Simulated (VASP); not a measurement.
# Ge: a series in uniaxial stress along [001]

Strain engineering needs slopes: what does uniaxial stress along [001] do to the lattice and the band edges of Ge?

Program: VASP 6.6.1. Level of theory: PBEsol; plane waves and PAW (Ge_d), in the first sound run; inputs show where later runs differ. Results are calculated unless marked as measured.

## 1. Starting point

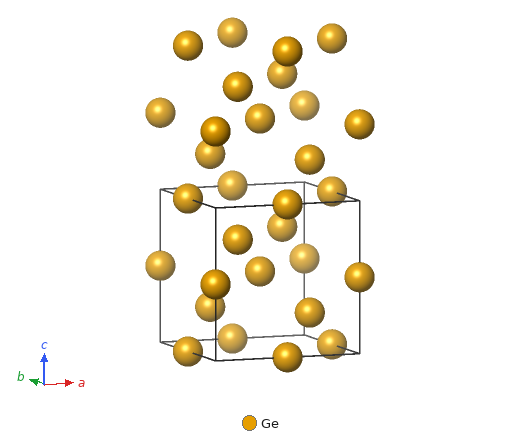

The starting structure, seen slightly off an axis (germanium orange). 1×1×2 cells are drawn. This picture shows the conventional cell, with its axes. Some periodic images of atoms are drawn too.

As a file:

```xyz
2
Lattice="0.0000 2.8290 2.8290 2.8290 0.0000 2.8290 2.8290 2.8290 0.0000" Properties=species:S:1:pos:R:3 pbc="T T T"
Ge    0.0000    0.0000    0.0000
Ge    1.4145    1.4145    1.4145
```

## 2. Relax the crystal, PBEsol

The series starts from the cell that this level prefers, so that zero strain is near zero stress.

Level: PBEsol; plane waves and PAW (Ge_d).

Input file INCAR:

```
SYSTEM = Ge
PREC = Accurate
ENCUT = 470
EDIFF = 1E-07
NELM = 120
ISMEAR = 0
SIGMA = 0.02
LREAL = .FALSE.
ALGO = Normal
GGA = PS
NBANDS = 20
LASPH = .TRUE.
LORBIT = 11
LWAVE = .FALSE.
LCHARG = .FALSE.
KPAR = 16
IBRION = 2
NSW = 40
ISIF = 3
EDIFFG = -0.005
POTIM = 0.4
```

Input file POSCAR:

```
Ge
1.0
    0.0000000000      2.8290000000      2.8290000000
    2.8290000000      0.0000000000      2.8290000000
    2.8290000000      2.8290000000      0.0000000000
Ge
2
Direct
    0.0000000000      0.0000000000      0.0000000000
    0.2500000000      0.2500000000      0.2500000000
```

Input file KPOINTS:

```
Automatic mesh
0
Gamma
9 9 9
0 0 0
```

The projector-augmented-wave data sets are Ge_d (PBE family, release 64).

Started as:

```bash
$ mpirun -np 16 vasp_std
```

Log:

```text
[banner, memory and clock lines left out]
running   16 mpi-ranks, on    1 nodes
[...]
|                                                                             |
|           W    W    AA    RRRRR   N    N  II  N    N   GGGG   !!!           |
|           W    W   A  A   R    R  NN   N  II  NN   N  G    G  !!!           |
|           W    W  A    A  R    R  N N  N  II  N N  N  G       !!!           |
|           W WW W  AAAAAA  RRRRR   N  N N  II  N  N N  G  GGG   !            |
|           WW  WW  A    A  R   R   N   NN  II  N   NN  G    G                |
|           W    W  A    A  R    R  N    N  II  N    N   GGGG   !!!           |
|                                                                             |
|     For optimal performance we recommend to set                             |
|       NCORE = 2 up to number-of-cores-per-socket                            |
|     NCORE specifies how many cores store one orbital (NPAR=cpu/NCORE).      |
|     This setting can greatly improve the performance of VASP for DFT.       |
[...]
DAV:  12    -0.986720076845E+01    0.32590E-06   -0.11601E-06  1832   0.202E-02    0.292E-04
DAV:  13    -0.986720072505E+01    0.43401E-07   -0.25219E-08   972   0.191E-03
   1 F= -.98672007E+01 E0= -.98671766E+01  d E =-.986720E+01
[...]
N       E                     dE             d eps       ncg     rms          rms(c)
DAV:   1    -0.987787164621E+01   -0.10671E-01   -0.13955E-01  1916   0.728E+00    0.599E-01
DAV:   2    -0.987012960994E+01    0.77420E-02   -0.10020E-02  1828   0.195E+00    0.297E-01
DAV:   3    -0.986767341153E+01    0.24562E-02   -0.38716E-03  1868   0.106E+00    0.698E-02
DAV:   4    -0.986749086421E+01    0.18255E-03   -0.46365E-04  1808   0.414E-01    0.149E-02
DAV:   5    -0.986748796901E+01    0.28952E-05   -0.30941E-05  1652   0.104E-01    0.107E-02
DAV:   6    -0.986748735535E+01    0.61366E-06   -0.18381E-06  1796   0.239E-02    0.613E-04
DAV:   7    -0.986748727221E+01    0.83139E-07   -0.95221E-08   964   0.523E-03
   2 F= -.98674873E+01 E0= -.98674661E+01  d E =-.286547E-03
 trial-energy change:   -0.000287  1 .order   -0.000299   -0.000583   -0.000016
 step:   1.0321(harm=  1.0277)  dis= 0.00000  next Energy=    -9.867488 (dE=-0.287E-03)
 reached required accuracy - stopping structural energy minimisation
```

Run time: 5.6 s. Hardware: 16 MPI ranks of AMD EPYC 9R45, shared host; peak memory 2.6 GiB.

The logs omit lines about the potential files and the build; timing stands in the text.

Parts of OUTCAR (step 2):

```text
  Total        0.0027004      0.0027004      0.0027004      0.0000000      0.0000000      0.0000000
  in kB        0.0949943      0.0949943      0.0949943      0.0000000      0.0000000      0.0000000
  external PRESSURE =       0.0949943 kB  Pullay stress =       0.0000000 kB

 POSITION                                       TOTAL-FORCE (eV/Angst)
 -----------------------------------------------------------------------------------
      2.83448      0.00000      2.83448         0.000000      0.000000      0.000000
      1.41724      1.41724      1.41724        -0.000000     -0.000000     -0.000000
 -----------------------------------------------------------------------------------
    total drift:                                0.000000      0.000000      0.000000

  FREE ENERGIE OF THE ION-ELECTRON SYSTEM (eV)
  ---------------------------------------------------
  free  energy   TOTEN  =        -9.8674872722 eV

  energy  without entropy=       -9.8674449503  energy(sigma->0) =       -9.86746611

 reached required accuracy - stopping structural energy minimisation

[... 3 further parts left out ...]
[key lines of the parts left out:]
E-fermi :   4.8111
```

Read from the output:

| Item | Value |
| --- | --- |
| energy(sigma→0) of the program | -9.8675 eV |
| stress, compression positive | xx, yy, zz 0.01, 0.01, 0.01 GPa |
| volume | 45.546 Å³ |
| ionic steps | 2 |

## 3. Strain across the axis, PBEsol

One member in full: the axis is strained by -1.5 %, and the two directions across it are strained alike until their mean stress is under 0.012 GPa or five steps are spent.

This step took 2 runs, each at a new trial strain with the atoms of the one before; the last is shown.

Level: PBEsol; plane waves and PAW (Ge_d).

INCAR: that of step 2 with these lines changed.

```diff
@@ -15,7 +15,7 @@
 LCHARG = .FALSE.
-KPAR = 16
-IBRION = 2
-NSW = 40
-ISIF = 3
-EDIFFG = -0.005
-POTIM = 0.4
+KPAR = 4
+IBRION = 1
+NSW = 25
+ISIF = 2
+EDIFFG = -0.004
+POTIM = 0.3
```

Input file POSCAR:

```
Ge
1.0
    0.0000000000      2.8461503860      2.7919601860
    2.8461503860      0.0000000000      2.7919601860
    2.8461503860      2.8461503860      0.0000000000
Ge
2
Direct
    0.0000000000      0.0000000000      0.0000000000
    0.2500000000      0.2500000000      0.2500000000
```

KPOINTS is that of step 2.

Started as:

```bash
$ mpirun -np 4 vasp_std
```

Log:

```text
[banner, memory and clock lines left out]
running    4 mpi-ranks, on    1 nodes
[...]
[... a notice as in an earlier step ...]

 LDA part: xc-table for (Slater+PW92), standard interpolation
 POSCAR, INCAR and KPOINTS ok, starting setup
[...]
entering main loop
       N       E                     dE             d eps       ncg     rms          rms(c)
DAV:   1     0.173656549587E+03    0.17366E+03   -0.14050E+04  3208   0.357E+03
DAV:   2     0.143020584601E+02   -0.15935E+03   -0.15533E+03  3004   0.573E+02
DAV:   3    -0.926725837828E+01   -0.23569E+02   -0.23418E+02  3396   0.140E+02
DAV:   4    -0.100052712007E+02   -0.73801E+00   -0.73751E+00  3388   0.293E+01
[...]
DAV:  11    -0.986473094290E+01   -0.11061E-05   -0.54725E-06  4080   0.371E-02    0.175E-03
DAV:  12    -0.986473057369E+01    0.36921E-06   -0.11424E-06  3920   0.202E-02    0.287E-04
DAV:  13    -0.986473053531E+01    0.38387E-07   -0.23096E-08  2112   0.185E-03
   1 F= -.98647305E+01 E0= -.98647305E+01  d E =-.986473E+01
 BRION: g(F)=  0.336E-46 g(S)=  0.000E+00
 reached required accuracy - stopping structural energy minimisation
```

Wall time 10 s (4 MPI ranks); peak memory 0.61 GiB; 26 s of CPU time.

Parts of OUTCAR (step 3):

```text
  Total        0.0029888      0.0029888      0.3650252      0.0000000      0.0000000      0.0000000
  in kB        0.1058661      0.1058661     12.9294030      0.0000000      0.0000000      0.0000000
  external PRESSURE =       4.3803784 kB  Pullay stress =       0.0000000 kB

 POSITION                                       TOTAL-FORCE (eV/Angst)
 -----------------------------------------------------------------------------------
      0.00000      0.00000      0.00000         0.000000     -0.000000     -0.000000
      1.42308      1.42308      1.39598        -0.000000      0.000000      0.000000
 -----------------------------------------------------------------------------------
    total drift:                                0.000000      0.000000      0.000000

  FREE ENERGIE OF THE ION-ELECTRON SYSTEM (eV)
  ---------------------------------------------------
  free  energy   TOTEN  =        -9.8647305353 eV

  energy  without entropy=       -9.8647304592  energy(sigma->0) =       -9.86473050

[... 1 part as in an earlier step ...]

[... 3 further parts left out ...]
[key lines of the parts left out:]
E-fermi :   4.9203
```

This run gave:

| Property | Result |
| --- | --- |
| energy(sigma→0) of the program | -9.8647 eV |
| stress, compression positive | xx, yy, zz 0.01, 0.01, 1.29 GPa |
| ionic steps | 1 |

## 4. Band edges, HSE06

Short lines in KPOINTS_OPT sample the zone centre along and across the axis, for masses, and the other valleys.

Level: HSE06; plane waves and PAW (Ge_d).

Input file INCAR:

```
SYSTEM = Ge
PREC = Accurate
ENCUT = 470
EDIFF = 1E-06
NELM = 100
ISMEAR = 0
SIGMA = 0.02
LREAL = .FALSE.
ALGO = Normal
LHFCALC = .TRUE.
AEXX = 0.25
GGA = PE
HFSCREEN = 0.2
LASPH = .TRUE.
NBANDS = 19
PRECFOCK = Fast
LWAVE = .FALSE.
LCHARG = .FALSE.
KPAR = 4
```

POSCAR is that of step 3.

Input file KPOINTS:

```
Automatic mesh
0
Gamma
5 5 5
0 0 0
```

Input file KPOINTS_OPT:

```
Line mode
6
Line-mode
Reciprocal
  0.00000000   0.00000000   0.00000000
  0.02221771   0.02221771   0.00000000

  0.00000000   0.00000000   0.00000000
  0.00000000  -0.02264895  -0.02264895

  0.31000000   0.31000000   0.00000000
  0.50000000   0.50000000   0.00000000

  0.00000000   0.31000000   0.31000000
  0.00000000   0.50000000   0.50000000

  0.45000000   0.45000000   0.45000000
  0.50000000   0.50000000   0.50000000

  0.45000000   0.00000000   0.00000000
  0.50000000   0.00000000   0.00000000

  0.42500000   0.42500000   0.00000000
  0.42500000   0.44764895   0.02264895

  0.50000000   0.50000000   0.50000000
  0.48398478   0.51601522   0.50000000
```

Started as:

```bash
$ mpirun -np 4 vasp_std
```

Log:

```text
[banner, memory and clock lines left out]
running    4 mpi-ranks, on    1 nodes
[...]
LDA part: xc-table for (Slater+PW92), standard interpolation
 found WAVECAR, reading the header
 POSCAR, INCAR and KPOINTS ok, starting setup
[...]
reading WAVECAR
 the WAVECAR file was read successfully
 initial charge from wavefunction
 entering main loop
       N       E                     dE             d eps       ncg     rms          rms(c)
DAV:   1    -0.106370202697E+02   -0.10637E+02   -0.13353E+00   891   0.221E+01    0.104E+00
DAV:   2    -0.106320729710E+02    0.49473E-02   -0.55992E-02   850   0.360E+00    0.744E-01
DAV:   3    -0.106291882348E+02    0.28847E-02   -0.98460E-03   921   0.186E+00    0.505E-01
DAV:   4    -0.106289202268E+02    0.26801E-03   -0.11419E-03   868   0.576E-01    0.315E-01
[...]
DAV:   9    -0.106288034882E+02    0.24206E-05   -0.57073E-07   541   0.577E-03    0.238E-02
DAV:  10    -0.106288023894E+02    0.10988E-05   -0.25168E-07   428   0.384E-03    0.140E-02
DAV:  11    -0.106288021176E+02    0.27180E-06   -0.10578E-07   369   0.272E-03
   1 F= -.10628802E+02 E0= -.10628802E+02  d E =-.484470E-36
 Start KPOINTS_OPT (optional k-point list driver)
k-point batch [1-18\48]
       N       E                     dE             ncg
DAV:   1    -0.453878074005E+04   -0.10937E+05      741
DAV:   2    -0.783945994741E+04   -0.33007E+04      684
DAV:   3    -0.827515822330E+04   -0.43570E+03      771
DAV:   4    -0.829950521250E+04   -0.24347E+02      741
DAV:   5    -0.829994780906E+04   -0.44260E+00      744
DAV:   6    -0.829995839303E+04   -0.10584E-01      779
DAV:   7    -0.829995877778E+04   -0.38476E-03      816
DAV:   8    -0.829995879099E+04   -0.13206E-04      667
DAV:   9    -0.829995879150E+04   -0.51479E-06      444
[...]
k-point batch [37-48\48]
       N       E                     dE             ncg
DAV:   1     0.148033786660E+04   -0.13792E+05      473
DAV:   2    -0.705735371722E+03   -0.21861E+04      456
DAV:   3    -0.987997835185E+03   -0.28226E+03      486
DAV:   4    -0.998703351435E+03   -0.10706E+02      528
DAV:   5    -0.998911820246E+03   -0.20847E+00      536
DAV:   6    -0.998917283365E+03   -0.54631E-02      528
DAV:   7    -0.998917516164E+03   -0.23280E-03      584
DAV:   8    -0.998917525325E+03   -0.91614E-05      495
DAV:   9    -0.998917525726E+03   -0.40143E-06      340
```

It took 13 min on 4 MPI ranks; peak memory 1 GiB.

From OUTCAR (step 4):

```text
  LATTYP: Found a body centered tetragonal cell.
 ALAT       =     4.0250644764
 C/A-ratio  =     1.3872871863

 Subroutine GETGRP returns: Found 16 space group operations
 (whereof  8 operations were pure point group operations)

The static configuration has the point symmetry D_2d.
 The point group associated with its full space group is D_4h.

 Found     18 irreducible k-points:

   k-points           NKPTS =     18   k-points in BZ     NKDIM =    125   number of bands    NBANDS=     19

   dimension x,y,z NGX =    28 NGY =   28 NGZ =   28
   dimension x,y,z NGXF=    56 NGYF=   56 NGZF=   56

   ENCUT  =  470.0 eV  34.54 Ry    5.88 a.u.   7.05  7.05  7.12*2*pi/ulx,y,z

   NELECT =      28.0000    total number of electrons

  exchange ACFDT corr.  =         0.00000000  see jH, gK, PRB 81, 115126

 E-fermi :   4.9566

 k-point     1 :       0.0000    0.0000    0.0000
  band No.  band energies     occupation
    ...
     10     -23.0066      2.00000
     11      -9.3747      2.00000
     12       4.6298      2.00000
     13       4.6298      2.00000
     14       4.7842      2.00000
     15       5.6129      0.00000
     16       7.8639      0.00000
     17       7.9592      0.00000
     18       7.9592      0.00000
     19      11.9367      0.00000

 k-point     2 :       0.2000    0.0000    0.0000
  band No.  band energies     occupation
    ...
     10     -22.9939      2.00000
     11      -8.8398      2.00000
     12       0.6912      2.00000
     13       3.9045      2.00000
     14       4.0386      2.00000
     15       6.2586      0.00000
     16       8.8445      0.00000
     17       8.8595      0.00000
     18      10.3192      0.00000
     19      13.5817      0.00000

 POSITION                                       TOTAL-FORCE (eV/Angst)
 -----------------------------------------------------------------------------------
      0.00000      0.00000      0.00000         0.000000      0.000000      0.000000
      1.42308      1.42308      1.39598        -0.000000     -0.000000      0.000000
 -----------------------------------------------------------------------------------
    total drift:                               -0.000000      0.000000      0.000000

  FREE ENERGIE OF THE ION-ELECTRON SYSTEM (eV)
  ---------------------------------------------------
  free  energy   TOTEN  =       -10.6288021176 eV

  energy  without entropy=      -10.6288021176  energy(sigma->0) =      -10.62880212

[... 1 part as in an earlier step ...]

[... 7 further parts left out ...]
```

Numbers from this step:

| Quantity | Value |
| --- | --- |
| energy(sigma→0) of the program | -10.6288 eV |

## 5. All members

Hybrid runs start from orbitals of a short PBEsol run, not shown.

The other members went through these steps as far as the tables show, with the same cutoff and, step by step, the same mesh; 36 runs are not shown. The session took 8.3 core hours (wall time by ranks) on a shared machine.

| strain along the axis (%) | strain across the axis (%) | stress along the axis, tension positive (GPa) | energy above the unstrained row (meV/atom) |
| --- | --- | --- | --- |
| -2.000 | 0.569 | -1.735 | 2.654 |
| -1.500 | 0.412 | -1.293 | 1.509 |
| -1.000 | 0.274 | -0.838 | 0.685 |
| -0.500 | 0.127 | -0.391 | 0.168 |
| 0 | -0.028 | 0.011 | 0.000 |
| 0.500 | -0.166 | 0.451 | 0.068 |
| 1.000 | -0.300 | 0.923 | 0.484 |
| 1.500 | -0.419 | 1.410 | 1.217 |
| 2.000 | -0.550 | 1.873 | 2.277 |

Slopes at zero strain, from cubics through all rows: strain ratio -0.285, stress over strain 87 GPa.

Band edges at HSE06, counted from the valence-band top at Γ, with one row partly withheld:

| strain along the axis (%) | gap (eV) | conduction band at Γ (eV) | Δ or X valley along z (eV) | Δ or X valley along x (eV) | L valley along [111] (eV) | L valley along [-111] (eV) | second valence level below the top (eV) | third valence level below the top (eV) |
| --- | --- | --- | --- | --- | --- | --- | --- | --- |
| -2.000 | 0.710 | 0.811 | 0.780 | 1.037 | 0.710 | 0.710 | 0.207 | 0.207 |
| -1.500 | 0.744 | 0.829 | 0.862 | 1.051 | 0.744 | 0.744 | 0.154 | 0.154 |
| -1.000 | 0.774 | ? | 0.941 | 1.067 | 0.774 | 0.774 | 0.103 | 0.103 |
| -0.500 | 0.803 | 0.855 | 1.021 | 1.083 | 0.803 | 0.803 | 0.051 | 0.051 |
| 0 | 0.830 | 0.868 | 1.100 | 1.097 | 0.830 | 0.830 | 0.000 | 0.002 |
| 0.500 | 0.804 | 0.827 | 1.127 | 1.061 | 0.804 | 0.804 | 0.000 | 0.055 |
| 1.000 | 0.775 | 0.784 | 1.153 | 1.027 | 0.775 | 0.775 | 0.000 | 0.107 |
| 1.500 | 0.738 | 0.738 | 1.179 | 0.993 | 0.745 | 0.745 | 0.000 | 0.159 |
| 2.000 | 0.694 | 0.694 | 1.204 | 0.958 | 0.713 | 0.713 | 0.000 | 0.211 |

Conduction masses, in electron masses:

| strain along the axis (%) | conduction mass at Γ, along the axis | conduction mass at Γ, across it | Δz mass, longitudinal | Δz mass, transverse, at 0.85 of Γ–X | L [111] mass, longitudinal | L [111] mass, transverse along [1-10] |
| --- | --- | --- | --- | --- | --- | --- |
| -2.000 | 0.035 | 0.040 | 0.854 | 0.185 | 1.558 | 0.081 |
| -1.500 | 0.035 | 0.039 | 0.860 | 0.185 | 1.568 | 0.082 |
| -1.000 | 0.035 | 0.038 | 0.865 | 0.184 | 1.565 | 0.082 |
| -0.500 | 0.035 | 0.037 | 0.870 | 0.184 | 1.568 | 0.083 |
| 0 | 0.036 | 0.036 | 0.875 | 0.183 | 1.572 | 0.083 |
| 0.500 | 0.036 | 0.034 | 0.882 | 0.183 | 1.563 | 0.084 |
| 1.000 | 0.036 | 0.033 | 0.862 | 0.182 | 1.550 | 0.084 |
| 1.500 | 0.036 | 0.032 | 0.866 | 0.182 | 1.554 | 0.085 |
| 2.000 | 0.036 | 0.030 | 0.873 | 0.182 | 1.551 | 0.085 |

## 6. Fit and prediction

The quantity to fit is the conduction level at Γ above the mean of the three top valence levels at HSE06: 0.949, 0.931, 0.889, 0.869, 0.845, 0.820, 0.791, 0.764 eV in the rows shown.

A least-squares parabola through the 8 rows shown, with e the strain in %: E = − 0.002992 e² − 0.04622 e + 0.8684 (eV), r.m.s. residual 9.7e-4 eV.

At e = -1 this predicts 0.9116 eV.

## 7. Checking the prediction

The calculation gives 0.9094 eV, so the prediction is 0.0022 eV too high, more than twice the residual of the fit.

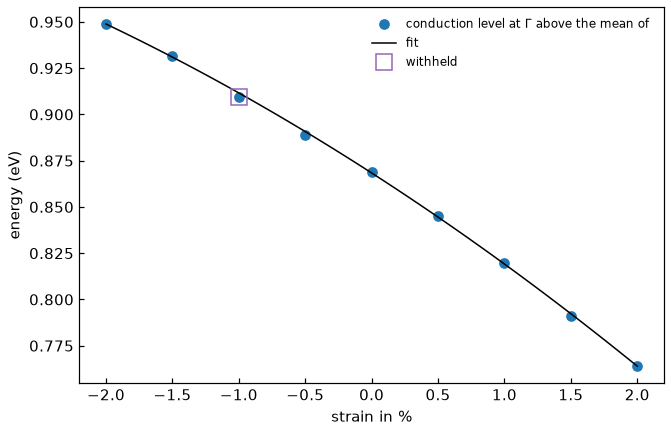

The rows, the fit and the withheld row.

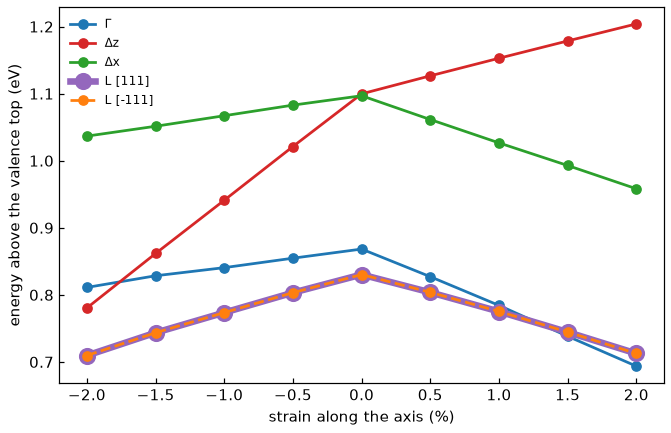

Conduction valleys at HSE06.

## 8. Results

```
Poisson ratio                                                                                           : 0.285
Young's modulus along the axis                                                                          : 87 GPa
gap of the unstrained cell, HSE06                                                                       : 0.83 eV
slope at zero strain of the conduction level at Γ above the mean of the three top valence levels, HSE06 : -46 meV per %
error of the predicted row                                                                              : 2.2 meV
valence shear potential |b|, HSE06                                                                      : 2.72 eV
```

What this shows: As a check, the curvature of the energy gives 85 GPa for the same modulus (energy per volume = E/2 × strain²), 3 % from the slope of the stress. At HSE06 the lowest conduction valley is in turn L, Γ from the first row to the last, and the gap runs between 0.69 and 0.83 eV. At zero strain Γ and L lie only 38 meV apart here, so their order is sensitive to the level and the lattice constant. Without spin-orbit coupling the three valence levels split by 3|b| times the difference of the strains; the rows within 1 % give |b| = 2.72 eV. The gap at PBEsol is under 0.05 eV in some or all rows and is left out; the elastic columns come from such cells and can be uneven. Hole masses are left out throughout, since the top bands are degenerate or cross in many series; of conduction masses, those of the Γ, L and (for Si and Ge under (001) strain) Δ valleys are kept where they change by under an eighth between rows. A measured gap of unstrained Ge is 0.74 eV (arxiv:cond-mat/0503738, indirect gap, 4.2 K); the static gaps here belong to the lattice relaxed at PBEsol. HSE06 ran on a coarser mesh than the semilocal levels. Spin-orbit coupling is left out at HSE06, so the valence splittings there lack it. Δ or X levels are the lowest on their line, refined by a parabola unless they lie at X; the gap is read from all points sampled and can differ from the lowest valley by some meV, or by tens of meV where strain moves the valence top off Γ. Temperature, zero-point motion and excitons are left out.

[Lines on the potential files, build, host, timing and source positions are cut from VASP's logs without a mark.]

[Logs are printed without paths, hosts, clocks, repeated set-up lines and the standing remarks that a program may print on its own settings, such as how far it seeks lower states.]

[Hosts, paths, dates, database ids (printed as entryN), source tags and the programs' standing remarks are cut or masked in the printed files.]

[In band tables of VASP the shares of atoms and orbitals are scaled to a sum of 1 inside the atoms' spheres.]
